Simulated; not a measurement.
Cu: single-point calculation

The run: single-point calculation of Cu (P6₃/mmc, 8 atoms in the cell). Method and program: DFT PBEsol, scalar-relativistic, plane waves, PAW, no spin polarisation.

The structure derives from a Materials Project entry. It belongs to a series of runs on one base structure; here: the relaxed cell repeated 4 times. Figures and captions count atoms from 1; the log counts them from 0 in places.

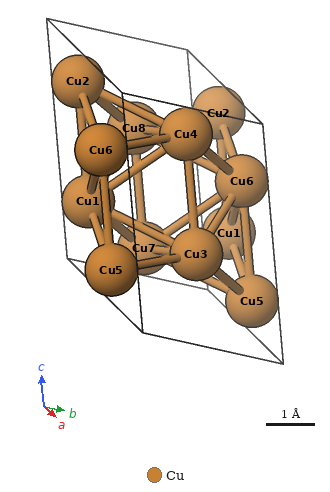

**Figure 1.** The structure (ball-and-stick view of the cell of the calculation, seen slightly off an axis; atoms are numbered from 1 in the order of the input). An atom can appear more than once, as a periodic image. Near neighbours in the periodic cell (some may lie outside the picture): Cu has 12 Cu at 2.52 Å.

### Results in brief

| quantity | value |
| --- | --- |
| outcome | converged |
| space group (tolerance 0.01 Å) | P6₃/mmc (194) |
| electrons treated | 152 |
| free energy | −52710.1212 eV |
| Fermi energy | 17.460 eV |
| gap on the k-point mesh | none (metallic) |
| pressure | −0.01 GPa |
| largest force (length of the vector) | 0.001 eV/Å |
| hardware | 2 threads of Arm Neoverse V2, 24 GiB of memory available, shared host |
| wall time | 65 s (CPU time 2.2 min) |
| peak memory | 1.1 GiB |

### Input file
```yaml
crystal:
  lattice:
    - [2.5205910261, 0.0, 4.1165232707]
    - [2.5205910261, 0.0, -4.1165232707]
    - [-2.5205910261, 4.3657917223, 0.0]
  atoms:
    - { symbol: Cu, position: [0.2916666667, 0.0416666667, 0.3333333333] }
    - { symbol: Cu, position: [0.2916666667, 0.0416666667, 0.8333333333] }
    - { symbol: Cu, position: [0.7916666667, 0.5416666667, 0.3333333333] }
    - { symbol: Cu, position: [0.7916666667, 0.5416666667, 0.8333333333] }
    - { symbol: Cu, position: [0.7083333333, 0.9583333333, 0.1666666667] }
    - { symbol: Cu, position: [0.7083333333, 0.9583333333, 0.6666666667] }
    - { symbol: Cu, position: [0.2083333333, 0.4583333333, 0.1666666667] }
    - { symbol: Cu, position: [0.2083333333, 0.4583333333, 0.6666666667] }
basis:
  ecutwfc: 420
kpoints:
  mp_grid: { grid: [10, 10, 10] }
hamiltonian:
  xc: pbesol
scf:
  occupations: { method: gaussian, width: 0.15 }
output:
  forces: true
  stress: true
  eigenvalues: true
  write_density: true
  write_potential: true
  elf: true
  volumetric_format: npy
```

Command:
```bash
dft run input.yaml --threads 2 --pin off --max-ram 5120MiB --backend cpu --events-out ev --progress --plain --runs-dir out
```

### What the program printed
```
Engine: dft, aarch64-unknown-linux-gnu
Pseudopotentials: kind: paw
Pseudopotential: Cu, paw, valence charge 19, recommended cutoff 420 eV (normal), Cu.paw
Functional definition: PBEsol
  exchange = pbesol_x
  correlation = pbesol_c
Crystal: 8 atoms, lattice volume = 90.600 Å³
Basis set: ecut = 420 eV, 1787 PW (Γ), exchange–correlation on 72×72×72 points (8 copies of the dense FFT grid, shifted against one another)
Bands: 92, of which v1, the nominal top of the filled ones, is band 76 counted from 1 (75 counted from 0)
Symmetry: 32 space group operations
Space group: P63/mmc (ITA 194), of the structure as read, at distance tolerance 4.5e-5 Å
k-points: 171 of 1000
Non-local potential: Cu, projectors of the file, l = 0: 3, l = 1: 2, l = 2: 3, l = 3: 1
PAW form: soft (Blöchl's): semilocal exchange-correlation on the pseudo side does not see the compensation charge
PAW frozen core: Cu, regenerated for the run's functional, and the local potential with it (the file was generated under x = pbe(κ = 0.804, μ = 0.2195149727645171), c = pbe(β = 0.06672455060314922))
PAW one-centre angular grid: Cu, 590 points (default); XC on 64 Gauss nodes
Initial density: superposition of atomic densities (neutral atoms: chi_scale 0, normalization atom), corrected by the library's trained network
Initial wavefunctions: pseudopotential atomic-orbital guess
Functional: x = pbesol(κ = 0.804, μ = 0.12345679012345678), c = pbesol(β = 0.046)
SCF iter   1: F=—  HF=-52710.173062 eV  |F-HF|=—  |Δ(HF+E_count)|=         —  Δρ=2.19e-2  dr2=2.25e-1  ethr=1.77e-3  ⟨swp⟩=4.9  Hψ=50280  notcnv=0  defer=450
preconditioner: auto → Kerker (q_TF=auto, 2.974 Å⁻¹)  [metal: Δε(μ)=0.012 eV  Ē_g=10.617 eV  σ=0.150 eV  W_gap=0.05  n_scr=44 (ndim 8)  ℏωp=36.6 eV  f_vac=0.000  D(μ)=3.02/eV (n_scr^D=16)]
SCF iter   2: F=—  HF=-52710.124403 eV  |F-HF|=—  |Δ(HF+E_count)|=   4.87e-2  Δρ=2.69e-3  dr2=4.06e-3  ethr=1.48e-4  ⟨swp⟩=2.0  Hψ=25776  notcnv=0  defer=1483
SCF iter   3: F=—  HF=-52710.122426 eV  |F-HF|=—  |Δ(HF+E_count)|=   1.98e-3  Δρ=2.47e-3  dr2=3.58e-3  ethr=2.67e-6  ⟨swp⟩=2.5  Hψ=25961  notcnv=0  defer=1483
SCF iter   4: F=—  HF=-52710.121127 eV  |F-HF|=—  |Δ(HF+E_count)|=   1.30e-3  Δρ=2.46e-4  dr2=1.90e-5  ethr=2.36e-6  ⟨swp⟩=2.1  Hψ=18412  notcnv=0  defer=1483
SCF iter   5: F=—  HF=-52710.121211 eV  |F-HF|=—  |Δ(HF+E_count)|=   8.38e-5  Δρ=5.37e-5  dr2=1.61e-6  ethr=1.25e-8  ⟨swp⟩=2.0  Hψ=27231  notcnv=0  defer=1483
SCF iter   6: F=-52710.121209 eV  HF=-52710.121209 eV  |F-HF|=1.91e-8  |Δ(HF+E_count)|=   1.60e-6  Δρ=1.17e-5  dr2=8.03e-8  ethr=6.58e-11  ⟨swp⟩=10.4  Hψ=118510  notcnv=0
SCF 1 converged in 6 iterations: F = -52710.121209 eV  dr2 = 8.03e-8
  greatest PAW one-centre occupation: 1.000 electrons in one spin orbital (limit 2), on the Cu atom at site 7 (counted from 0), in its partial waves of l = 0
SCF converged after 6 iterations
Free energy (F): -52710.121209 eV
Harris-Foulkes:  -52710.121209 eV  (|F-HF|=1.91e-8)
Internal energy: -52710.088110 eV  (E = F + TS)
E sigma→0 (E₀):  -52710.104660 eV
Entropy (-TS):   -0.033099 eV (-4.137 meV/atom)
Fermi energy:    17.459586 eV
--- Per-component energies (eV) ---
  E_band       = -2766.984451
  E_kinetic    = 2405.074393
  E_local      = -31777.328325  (includes V_loc(G=0)·N_el)
  E_nonlocal   = 3128.678598
  E_hartree    = 13995.639093
  E_xc         = -715.154147
  E_vxc        = -927.039271  (∫ρ·V_xc dr)
  E_paw        = -13006.513570  (= ΣΔE_a)
  E_vpaw       = -3587.674522  (= ΣTr[D̂ρ^β])
  E_aug_tail   = 0.001998  (compensation charges beyond the density's cutoff)
  E_ewald      = -26742.135768
  E_core_change = 1.649618  (= ΣΔE_core)
  E_smearing   = -0.033099  (= −TS)
  E_closure    = 0.000000  (closes the sum)
  Σ components = -52710.121209   (vs F -52710.121209, Δ=0.00e0)
--- Forces (eV/Å), atoms counted from 1 ---
  atom   1  Cu    -0.00000000    -0.00108559     0.00000000
  atom   2  Cu    -0.00000000    -0.00108559     0.00000000
  atom   3  Cu    -0.00000000    -0.00108559     0.00000000
  atom   4  Cu    -0.00000000    -0.00108559     0.00000000
  atom   5  Cu     0.00000000     0.00108559    -0.00000000
  atom   6  Cu     0.00000000     0.00108559    -0.00000000
  atom   7  Cu     0.00000000     0.00108559    -0.00000000
  atom   8  Cu    -0.00000000     0.00108559    -0.00000000
  max |Σ_I F_I| component: 2.78e-17 eV/Å
--- Stress (GPa, compression-positive) ---
       -0.150393       0.000000       0.000000
        0.000000      -0.152153       0.000000
       -0.000000       0.000000       0.281459
  P = ⅓ Tr σ = -0.0070 GPa (-0.070 kbar)
--- Band table (eV; the first three rows and the last of 171) ---
  k-point 0: bands = ["-94.8501", "-94.8331", "-94.8330", "-94.8303", "-94.8303", "-94.8303", "-94.8303", "-94.8275", "-52.4291", "-52.4253", "-52.4253", "-52.4253", "-52.4253", "-52.4183", "-52.3998", "-52.3742", "-52.3510", "-52.3369", "-52.3369", "-52.3369", "-52.3369", "-52.3362", "-52.3362", "-52.3362", "-52.3362", "-52.3322", "-52.3212", "-52.3212", "-52.3212", "-52.3021", "-52.3020", "-52.3009", "7.7310", "12.1509", "12.3979", "12.3979", "12.3979", "12.3979", "12.4313", "12.7012", "12.9536", "13.4975", "13.4975", "13.4975", "13.4975", "14.3047", "14.3457", "14.3626", "14.4298", "14.4299", "14.4448", "14.6559", "14.6559", "14.6851", "14.9658", "14.9658", "15.0551", "15.0551", "15.0551", "15.0551", "15.5664", "15.5664", "15.5664", "15.5664", "15.7742", "15.7743", "15.8755", "15.9253", "15.9401", "15.9401", "15.9401", "15.9401", "15.9813", "16.2933", "17.4962", "17.8896", "17.8896", "17.8896", "17.8896", "19.1295", "21.4528", "22.5444", "22.5444", "22.5444", "22.5444", "25.3970", "25.7954", "28.4187", "28.8309", "30.8095", "33.9259", "33.9259"]
  k-point 1: bands = ["-94.8496", "-94.8336", "-94.8329", "-94.8303", "-94.8303", "-94.8303", "-94.8303", "-94.8275", "-52.4281", "-52.4240", "-52.4240", "-52.4240", "-52.4240", "-52.4159", "-52.3974", "-52.3765", "-52.3503", "-52.3413", "-52.3413", "-52.3413", "-52.3413", "-52.3331", "-52.3331", "-52.3331", "-52.3331", "-52.3305", "-52.3236", "-52.3219", "-52.3207", "-52.3045", "-52.3024", "-52.3013", "7.8147", "12.2011", "12.2844", "12.4301", "12.4301", "12.4301", "12.4301", "12.7523", "12.9795", "13.5175", "13.5175", "13.5175", "13.5175", "14.2236", "14.3017", "14.3585", "14.4589", "14.4618", "14.4825", "14.6394", "14.6665", "14.6843", "14.9316", "14.9462", "14.9898", "14.9898", "14.9898", "14.9898", "15.3923", "15.5095", "15.5095", "15.5095", "15.5095", "15.7822", "15.8392", "15.8994", "15.8994", "15.8994", "15.8994", "15.9238", "15.9404", "16.7737", "16.9411", "17.9715", "17.9715", "17.9715", "17.9715", "19.9557", "21.4731", "22.7178", "22.7178", "22.7178", "22.7178", "24.8116", "25.3519", "29.1028", "29.5170", "30.9329", "32.9535", "32.9535"]
  k-point 2: bands = ["-94.8486", "-94.8351", "-94.8323", "-94.8302", "-94.8302", "-94.8302", "-94.8302", "-94.8276", "-52.4252", "-52.4204", "-52.4204", "-52.4204", "-52.4204", "-52.4089", "-52.3906", "-52.3824", "-52.3482", "-52.3472", "-52.3472", "-52.3472", "-52.3472", "-52.3308", "-52.3308", "-52.3308", "-52.3308", "-52.3304", "-52.3263", "-52.3241", "-52.3193", "-52.3116", "-52.3037", "-52.3026", "8.0637", "11.8744", "12.3439", "12.5230", "12.5230", "12.5230", "12.5230", "12.8414", "13.0581", "13.5737", "13.5737", "13.5737", "13.5737", "14.0608", "14.1973", "14.3960", "14.4998", "14.5461", "14.5555", "14.6023", "14.6153", "14.7266", "14.7673", "14.8024", "14.8024", "14.8024", "14.8024", "14.8917", "15.0416", "15.3270", "15.3270", "15.3270", "15.3270", "15.7331", "15.8028", "15.8257", "15.8714", "15.8714", "15.8714", "15.8714", "15.9191", "16.2378", "17.5225", "18.1428", "18.1428", "18.1428", "18.1428", "21.3699", "21.5369", "23.2280", "23.2280", "23.2280", "23.2280", "23.7001", "24.6681", "30.5095", "30.9820", "31.2746", "31.2746", "31.2746"]
  k-point 170: bands = ["-94.8359", "-94.8359", "-94.8359", "-94.8359", "-94.8331", "-94.8331", "-94.8274", "-94.8274", "-52.3972", "-52.3972", "-52.3900", "-52.3900", "-52.3844", "-52.3844", "-52.3844", "-52.3844", "-52.3744", "-52.3744", "-52.3605", "-52.3605", "-52.3426", "-52.3426", "-52.3353", "-52.3353", "-52.3353", "-52.3353", "-52.3320", "-52.3320", "-52.3238", "-52.3238", "-52.3238", "-52.3238", "11.4973", "11.4973", "11.4973", "11.4973", "12.5130", "12.5130", "13.1476", "13.1476", "13.3594", "13.3594", "13.3841", "13.3841", "13.7344", "13.7344", "13.7344", "13.7344", "14.1595", "14.1595", "14.3375", "14.3375", "14.3375", "14.3375", "14.4937", "14.4937", "14.6944", "14.6944", "14.8802", "14.8802", "14.8802", "14.8802", "15.3442", "15.3442", "15.5387", "15.5387", "15.5387", "15.5387", "15.7991", "15.7991", "15.8780", "15.8780", "16.0027", "16.0027", "16.0027", "16.0027", "17.2031", "17.2031", "23.3302", "23.3302", "24.0814", "24.0814", "24.7383", "24.7383", "25.6185", "25.6185", "30.0443", "30.0443", "30.0443", "30.0443", "32.0936", "32.0936"]
```

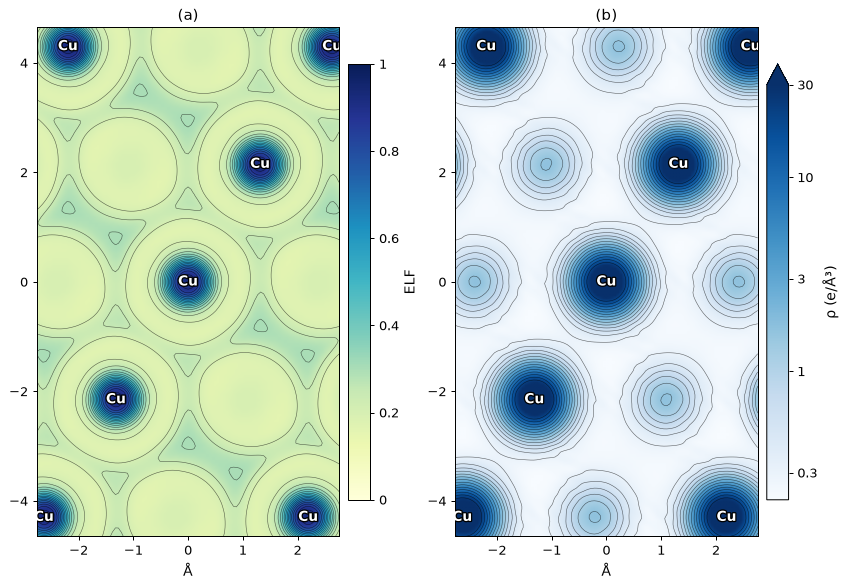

**Figure 2.** (a) electron localisation function; (b) valence charge density (pseudo) on the (001) plane of the calculation cell. Cu–Cu (2.52 Å): ρ at the midpoint is about 0.29 e/Å³; the ELF is about 0.20 at the midpoint; no shared electron pair. Away from the nuclei the density in this plane falls to 0.22 e/Å³ at its lowest. The strong features right at Cu lie inside the PAW spheres (semicore, d or f shells) and say nothing about bonding. Core electrons are frozen (PAW), so the fields are smoothed inside the atomic spheres.

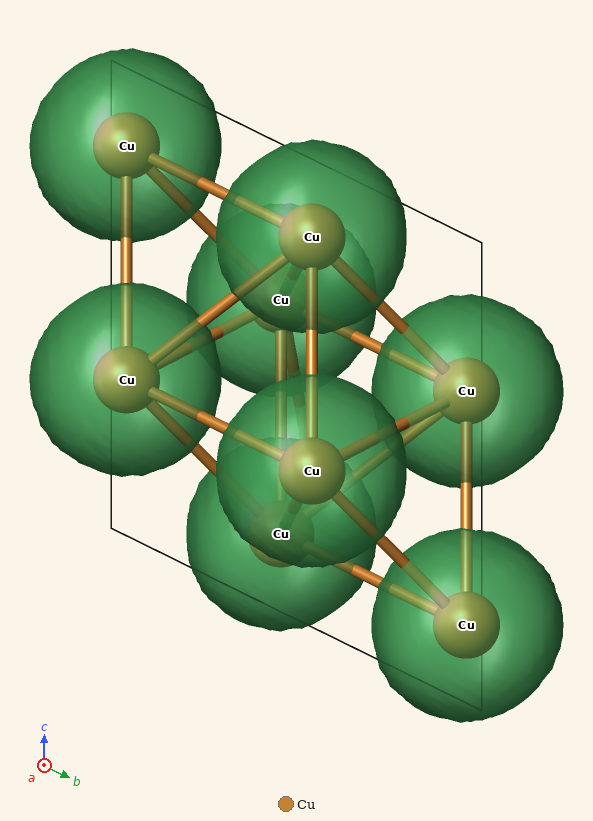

**Figure 3.** Isosurface of the valence electron density at 0.4 e/Å³ (green), seen along the a axis. Sticks mark near contacts. The outline is the calculation cell. At this value the density breaks into separate islands; it holds about 90 % of the electrons treated as valence (semicore included). It is pinched off along the Cu–Cu (2.52 Å) contacts. On the grid the lowest density along these lines, outside the cores, is 0.29 e/Å³ (Cu–Cu, 2.52 Å).

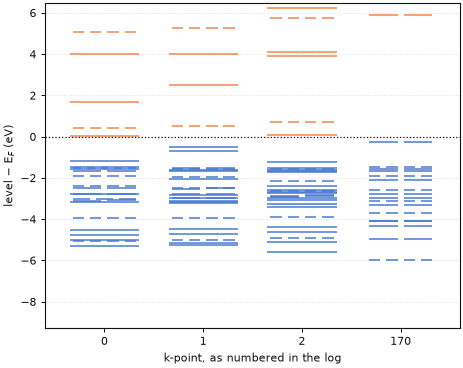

**Figure 4.** Kohn–Sham levels near the Fermi level (dotted) at the few k-points that the log prints; levels within 0.02 eV of each other stand side by side. The system is metallic on the full mesh.
